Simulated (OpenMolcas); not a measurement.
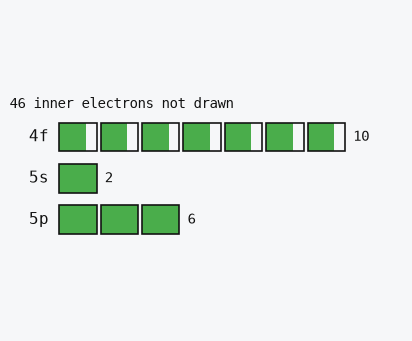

The outer shells of the leading configuration of the lowest level: a box for each of the 2l + 1 orbitals, shaded by the share of the shell that is filled, with the electron count at the right.

**Multiconfigurational calculation for Ho³⁺ (part 1 of 2)**

- system: Ho³⁺, among 8 point charges of −0.5 e at 2.76 Å, cube (Oh), whose field is part of the energies.
- method: state-averaged CASSCF, active space 10 electrons in the shell 4f, basis ANO-RCC-VDZP, DKH2 scalar Hamiltonian, spin-orbit coupling by RASSI with atomic mean-field integrals (OpenMolcas)

### Output (extracts)
```
--- SEWARD ---
Basis set label: HO.ANO-RCC...7S6P4D2F1G.

      Electronic valence basis set:
      ------------------
      Associated Effective Charge  67.000000 au
      Associated Actual Charge     67.000000 au
      Nuclear Model: Point charge

      Shell  nPrim  nBasis  Cartesian Spherical Contaminant
         s      25       7        X
         p      22       6        X
         d      15       4                 X
         f      11       2                 X
         g       4       1                 X
                  Relativistic Douglas-Kroll-Hess integrals:
                    - DKH order of Hamiltonian: 2
                    - DKH order of Properties : 0
                  Atomic mean-field integrals
--- RASSCF ---
Wave function specifications:
      -----------------------------

      Number of closed shell electrons          54
      Number of electrons in active shells      10
      Max number of holes in RAS1 space          0
      Max nr of electrons in RAS3 space          0
      Number of inactive orbitals               27
      Number of active orbitals                  7
      Number of secondary orbitals              34
      Spin quantum number                      2.0
      State symmetry                             1
Orbital specifications:
      -----------------------

      Symmetry species                           1   2
                                                ag  au
      Frozen orbitals                            0   0
      Inactive orbitals                         15  12
      Active orbitals                            0   7
      RAS1 orbitals                              0   0
      RAS2 orbitals                              0   7
      RAS3 orbitals                              0   0
      Secondary orbitals                        21  13
      Deleted orbitals                           0   0
      Number of basis functions                 36  32
      Number of CSFs                            35
      Number of root(s) required                35
      Iter CI   SX   CI       RASSCF       Energy    max ROT     max BLB   max BLB  Level Ln srch  Step   QN
          iter iter root      energy       change     param      element    value   shift minimum  type update
 Nr of preliminary CI iterations:   1
      Total energies have been shifted. Add               -12000.00 au
        1   1    7    0  -605.63976419    0.00E+00   6.71E-02   14  27 2  3.16E-01*  0.00   0.00    SX    NO
        2   1    8    0  -605.68202331   -4.23E-02* -7.21E-02   16  29 2 -3.02E-01*  0.00   0.00    SX    NO
        3   1    7    0  -605.67211349    9.91E-03*  7.07E-02   14  27 2  3.27E-01*  0.00   0.00    SX    NO
        4   1    8    0  -605.68221592   -1.01E-02*  7.12E-02   16  29 2 -2.98E-01*  0.00   0.00    SX    NO
        5   1    7    0  -605.67117715    1.10E-02*  2.21E-02   16  29 2  3.30E-01*  0.00   0.49    LS   YES
        6   1    7    0  -605.76635404   -9.52E-02*  2.55E-02   16  29 2  1.27E-01*  0.00   1.64    SX   YES
        7   1    7    0  -605.77283703   -6.48E-03*  2.08E-02   16  29 2 -9.66E-02*  0.00   0.56    SX   YES
        8   1    7    0  -605.77525496   -2.42E-03*  1.84E-02   16  29 2  8.63E-02*  0.00   0.53    SX   YES
        9   1    7    0  -605.77700113   -1.75E-03*  1.66E-02   16  29 2 -7.49E-02*  0.00   0.53    SX   YES
       10   1    7    0  -605.77783903   -8.38E-04*  1.54E-02   16  29 2  7.05E-02*  0.00   0.52    SX   YES
        ...
       26   1    7    0  -605.78074580    6.08E-06*  7.58E-03   16  29 2  4.71E-02*  0.00   0.50    SX   YES
       27   1    7    0  -605.78269709   -1.95E-03*  2.23E-03   16  29 2 -1.96E-02*  0.00   0.70    QN   YES
       28   1    4    0  -605.78311015   -4.13E-04*  1.10E-05   10  23 2  7.25E-05   0.00   1.00    QN   YES
       29   1    3    0  -605.78311016   -4.53E-09  -1.36E-06   11  24 2  6.93E-06   0.00   1.12    QN   YES
      Convergence after 29 iterations
       30   1    3    0  -605.78311016   -7.28E-11  -1.36E-06   18  31 2  1.63E-07   0.00   1.12    QN   YES
      Natural orbitals and occupation numbers for root  1
      sym 2:   1.434840   1.206770   1.496237   1.496237   1.434840   1.434840   1.496237
      Natural orbitals and occupation numbers for root  2
      sym 2:   1.032850   1.556696   1.793773   1.314560   1.674814   1.198982   1.428325
      Natural orbitals and occupation numbers for root  3
      sym 2:   1.725523   1.271863   1.007807   1.773086   1.224029   1.424653   1.573039
::    RASSCF root number  1 Total energy: -12605.86417118
::    RASSCF root number  2 Total energy: -12605.86414959
::    RASSCF root number  3 Total energy: -12605.86414959
::    RASSCF root number  4 Total energy: -12605.86414959
::    RASSCF root number  5 Total energy: -12605.86413018
::    RASSCF root number  6 Total energy: -12605.86413018
::    RASSCF root number  7 Total energy: -12605.86413018
::    RASSCF root number  8 Total energy: -12605.86411488
::    RASSCF root number  9 Total energy: -12605.86400386
::    RASSCF root number 10 Total energy: -12605.86400386
::    RASSCF root number 11 Total energy: -12605.86400386
::    RASSCF root number 12 Total energy: -12605.86399811
::    RASSCF root number 13 Total energy: -12605.86399811
::    RASSCF root number 14 Total energy: -12605.78324658
::    RASSCF root number 15 Total energy: -12605.78311425
::    RASSCF root number 16 Total energy: -12605.78311425
::    RASSCF root number 17 Total energy: -12605.78311425
::    RASSCF root number 18 Total energy: -12605.78311075
::    RASSCF root number 19 Total energy: -12605.78306101
::    RASSCF root number 20 Total energy: -12605.78306101
::    RASSCF root number 21 Total energy: -12605.78306101
::    RASSCF root number 22 Total energy: -12605.73697366
::    RASSCF root number 23 Total energy: -12605.73692935
::    RASSCF root number 24 Total energy: -12605.73692935
::    RASSCF root number 25 Total energy: -12605.73692935
::    RASSCF root number 26 Total energy: -12605.73689778
::    RASSCF root number 27 Total energy: -12605.73689778
::    RASSCF root number 28 Total energy: -12605.73665956
::    RASSCF root number 29 Total energy: -12605.73665956
::    RASSCF root number 30 Total energy: -12605.73665956
--- RASSCF ---
Wave function specifications:
      -----------------------------

      Number of closed shell electrons          54
      Number of electrons in active shells      10
      Max number of holes in RAS1 space          0
      Max nr of electrons in RAS3 space          0
      Number of inactive orbitals               27
      Number of active orbitals                  7
      Number of secondary orbitals              34
      Spin quantum number                      1.0
      State symmetry                             1
Orbital specifications:
      -----------------------

      Symmetry species                           1   2
                                                ag  au
      Frozen orbitals                            0   0
      Inactive orbitals                         15  12
      Active orbitals                            0   7
      RAS1 orbitals                              0   0
      RAS2 orbitals                              0   7
      RAS3 orbitals                              0   0
      Secondary orbitals                        21  13
      Deleted orbitals                           0   0
      Number of basis functions                 36  32
      Number of CSFs                           210
      Number of root(s) required               162
      Iter CI   SX   CI       RASSCF       Energy    max ROT     max BLB   max BLB  Level Ln srch  Step   QN
          iter iter root      energy       change     param      element    value   shift minimum  type update
 Nr of preliminary CI iterations:   1
        1   1    0    0-12605.67307474    0.00E+00   0.00E+00   19  32 2 -1.01E-02*  0.00   0.00    SX    NO
      Natural orbitals and occupation numbers for root  1
      sym 2:   1.422560   1.440633   1.436350   1.445395   1.413889   1.437904   1.403270
      Natural orbitals and occupation numbers for root  2
      sym 2:   1.436461   1.423612   1.443402   1.403141   1.440790   1.417172   1.435422
      Natural orbitals and occupation numbers for root  3
      sym 2:   1.440897   1.416535   1.402758   1.422668   1.436185   1.437008   1.443948
::    RASSCF root number  1 Total energy: -12605.76764791
::    RASSCF root number  2 Total energy: -12605.76764791
::    RASSCF root number  3 Total energy: -12605.76764791
::    RASSCF root number  4 Total energy: -12605.76764564
::    RASSCF root number  5 Total energy: -12605.76764564
::    RASSCF root number  6 Total energy: -12605.76764421
::    RASSCF root number  7 Total energy: -12605.76764421
::    RASSCF root number  8 Total energy: -12605.76764421
::    RASSCF root number  9 Total energy: -12605.76762872
::    RASSCF root number 10 Total energy: -12605.76762666
::    RASSCF root number 11 Total energy: -12605.76762666
::    RASSCF root number 12 Total energy: -12605.76762666
::    RASSCF root number 13 Total energy: -12605.76762476
::    RASSCF root number 14 Total energy: -12605.76762476
::    RASSCF root number 15 Total energy: -12605.76762476
::    RASSCF root number 16 Total energy: -12605.74080561
::    RASSCF root number 17 Total energy: -12605.74080561
::    RASSCF root number 18 Total energy: -12605.74080561
::    RASSCF root number 19 Total energy: -12605.74078592
::    RASSCF root number 20 Total energy: -12605.74078592
::    RASSCF root number 21 Total energy: -12605.74071922
::    RASSCF root number 22 Total energy: -12605.74071922
::    RASSCF root number 23 Total energy: -12605.74071922
::    RASSCF root number 24 Total energy: -12605.74066412
::    RASSCF root number 25 Total energy: -12605.74066412
::    RASSCF root number 26 Total energy: -12605.74066412
::    RASSCF root number 27 Total energy: -12605.73055784
::    RASSCF root number 28 Total energy: -12605.73055784
::    RASSCF root number 29 Total energy: -12605.73054062
::    RASSCF root number 30 Total energy: -12605.73054062
--- RASSCF ---
Wave function specifications:
      -----------------------------

      Number of closed shell electrons          54
      Number of electrons in active shells      10
      Max number of holes in RAS1 space          0
      Max nr of electrons in RAS3 space          0
      Number of inactive orbitals               27
      Number of active orbitals                  7
      Number of secondary orbitals              34
      Spin quantum number                      0.0
      State symmetry                             1
Orbital specifications:
      -----------------------

      Symmetry species                           1   2
                                                ag  au
      Frozen orbitals                            0   0
      Inactive orbitals                         15  12
      Active orbitals                            0   7
      RAS1 orbitals                              0   0
      RAS2 orbitals                              0   7
      RAS3 orbitals                              0   0
      Secondary orbitals                        21  13
      Deleted orbitals                           0   0
      Number of basis functions                 36  32
      Number of CSFs                           196
      Number of root(s) required               162
      Iter CI   SX   CI       RASSCF       Energy    max ROT     max BLB   max BLB  Level Ln srch  Step   QN
          iter iter root      energy       change     param      element    value   shift minimum  type update
 Nr of preliminary CI iterations:   1
        1   1    0    0-12605.59146636    0.00E+00   0.00E+00   19  32 2 -1.79E-02*  0.00   0.00    SX    NO
      Natural orbitals and occupation numbers for root  1
      sym 2:   1.658257   1.108030   1.263838   1.263809   1.713158   1.658718   1.334190
      Natural orbitals and occupation numbers for root  2
      sym 2:   1.713016   1.108030   1.334202   1.263802   1.658383   1.658748   1.263818
      Natural orbitals and occupation numbers for root  3
      sym 2:   1.658764   1.108031   1.263785   1.334222   1.263792   1.712790   1.658615
::    RASSCF root number  1 Total energy: -12605.70869734
::    RASSCF root number  2 Total energy: -12605.70869734
::    RASSCF root number  3 Total energy: -12605.70869734
::    RASSCF root number  4 Total energy: -12605.70868750
::    RASSCF root number  5 Total energy: -12605.70868523
::    RASSCF root number  6 Total energy: -12605.70868523
::    RASSCF root number  7 Total energy: -12605.70868523
::    RASSCF root number  8 Total energy: -12605.70868319
::    RASSCF root number  9 Total energy: -12605.70868319
::    RASSCF root number 10 Total energy: -12605.70863565
::    RASSCF root number 11 Total energy: -12605.70863565
::    RASSCF root number 12 Total energy: -12605.70863565
::    RASSCF root number 13 Total energy: -12605.70862652
::    RASSCF root number 14 Total energy: -12605.70862652
::    RASSCF root number 15 Total energy: -12605.70862652
::    RASSCF root number 16 Total energy: -12605.70862641
::    RASSCF root number 17 Total energy: -12605.70862641
::    RASSCF root number 18 Total energy: -12605.69114899
::    RASSCF root number 19 Total energy: -12605.69114899
::    RASSCF root number 20 Total energy: -12605.69101437
::    RASSCF root number 21 Total energy: -12605.69101437
::    RASSCF root number 22 Total energy: -12605.69101437
::    RASSCF root number 23 Total energy: -12605.67768019
::    RASSCF root number 24 Total energy: -12605.67768019
::    RASSCF root number 25 Total energy: -12605.67768019
::    RASSCF root number 26 Total energy: -12605.67748879
::    RASSCF root number 27 Total energy: -12605.67748879
::    RASSCF root number 28 Total energy: -12605.67744540
::    RASSCF root number 29 Total energy: -12605.67744540
::    RASSCF root number 30 Total energy: -12605.67744540
--- RASSI ---
SPIN-FREE ENERGIES:
  (Shifted by EMIN (a.u.) =     -12605.8641711824)

 SF State       Relative EMIN(au)   Rel lowest level(eV)    D:o, cm**(-1)      L_eff

     1             0.0000000000        0.0000000000              0.0000         6.0
     2             0.0000215884        0.0005874507              4.7381         6.0
     3             0.0000215884        0.0005874507              4.7381         6.0
     4             0.0000215884        0.0005874507              4.7381         6.0
     5             0.0000409975        0.0011155977              8.9979         6.0
     6             0.0000409975        0.0011155977              8.9979         6.0
     7             0.0000409975        0.0011155977              8.9979         6.0
     8             0.0000563043        0.0015321192             12.3574         6.0
     9             0.0001673254        0.0045531548             36.7237         6.0
    10             0.0001673254        0.0045531548             36.7237         6.0
    11             0.0001673254        0.0045531548             36.7237         6.0
    12             0.0001730684        0.0047094317             37.9841         6.0
    13             0.0001730684        0.0047094317             37.9841         6.0
    14             0.0809245981        2.2020704967          17760.8963         3.0
    15             0.0810569326        2.2056715017          17789.9404         3.0
    16             0.0810569326        2.2056715017          17789.9404         3.0
    17             0.0810569326        2.2056715017          17789.9404         3.0
    18             0.0810604361        2.2057668359          17790.7093         0.0
    19             0.0811101751        2.2071203027          17801.6258         3.0
    20             0.0811101751        2.2071203027          17801.6258         3.0
    21             0.0811101751        2.2071203027          17801.6258         3.0
    31             0.0965232747        2.6265321090          21184.4101         7.0
    32             0.0965232747        2.6265321090          21184.4101         7.0
    33             0.0965232747        2.6265321090          21184.4101         7.0
    34             0.0965255439        2.6265938576          21184.9082         7.0
    35             0.0965255439        2.6265938576          21184.9082         7.0
    36             0.0965269743        2.6266327811          21185.2221         7.0
    37             0.0965269743        2.6266327811          21185.2221         7.0
    38             0.0965269743        2.6266327811          21185.2221         7.0
    39             0.0965424648        2.6270542981          21188.6219         7.0
    40             0.0965445176        2.6271101584          21189.0724         7.0
    41             0.0965445176        2.6271101584          21189.0724         7.0
    42             0.0965445176        2.6271101584          21189.0724         7.0
    43             0.0965464255        2.6271620743          21189.4911         7.0
    44             0.0965464255        2.6271620743          21189.4911         7.0
    45             0.0965464255        2.6271620743          21189.4911         7.0
    46             0.1233655743        3.3569482918          27075.6139         5.0
    47             0.1233655743        3.3569482918          27075.6139         5.0
    48             0.1233655743        3.3569482918          27075.6139         5.0
    49             0.1233852648        3.3574840984          27079.9355         5.0
Eigenvalues of complex Hamiltonian:
   -----------------------------------
  (Shifted by EMIN (a.u.) =     -12605.8641711824)

 SO State       Relative EMIN(au)   Rel lowest level(eV)    D:o, cm**(-1)     J-value
```

(Continued in part 2.) Outcome of the run: converged.

Cost: the OpenMolcas run behind this took 71 s of wall time on one thread of Arm Neoverse V1. Command: `OMP_NUM_THREADS=1 MOLCAS_MEM=2252 MOLCAS_PROJECT=a pymolcas a.inp > a.log`. The host was shared with other jobs, which can slow a run.
